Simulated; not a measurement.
# How the lattice of La₃InN takes up heat

La₃InN in the cubic space group Pm3̄m; a = 5.065 Å. The phonons behind the curve were computed with PBEsol by density-functional perturbation theory on 2 × 2 × 2 wavevectors, at the computed lattice constants.

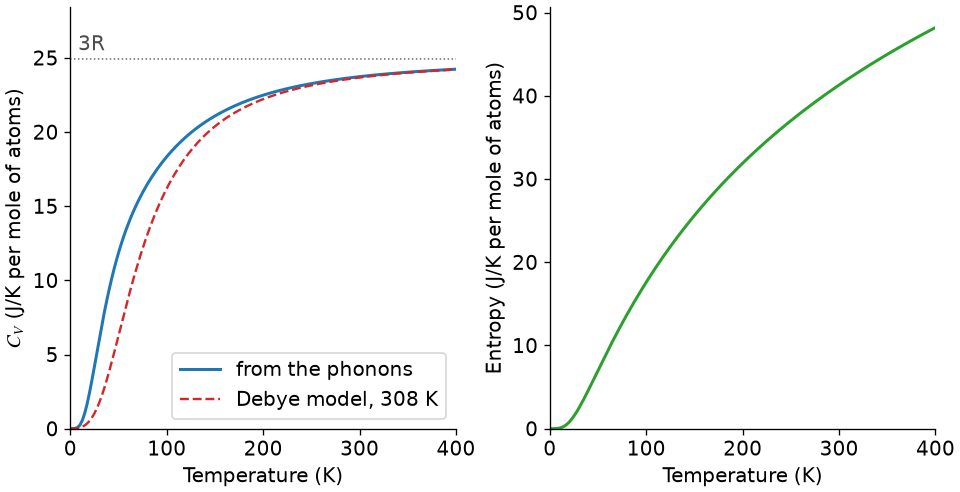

At 300 K the heat capacity is 23.7 J/K per mole of atoms, 95 % of the classical 3R = 24.9. It passes half of the classical value at 53 K. The highest phonon frequency is 369 cm⁻¹, which corresponds to 531 K: far below that temperature the stiffest modes are hardly excited. The dashed line is a Debye model with 308 K, taken from the second moment of the spectrum. It departs most near 45 K, where it is 5.7 J/K lower than the sum over the computed modes. The vibrational entropy at 300 K is 41.2 J/K per mole of atoms. The calculation is harmonic and at constant volume, so a measured heat capacity at constant pressure lies somewhat higher at high temperature.

Cost of the run (DFPT phonons, PBEsol, La3InN, 5 atoms, k-mesh 8×8×8, cutoff 420 eV, q-mesh 2×2×2): 4.4 min of wall time on 4 threads of Intel Xeon Platinum 8581C at 2.10GHz (Emerald Rapids), shared host.
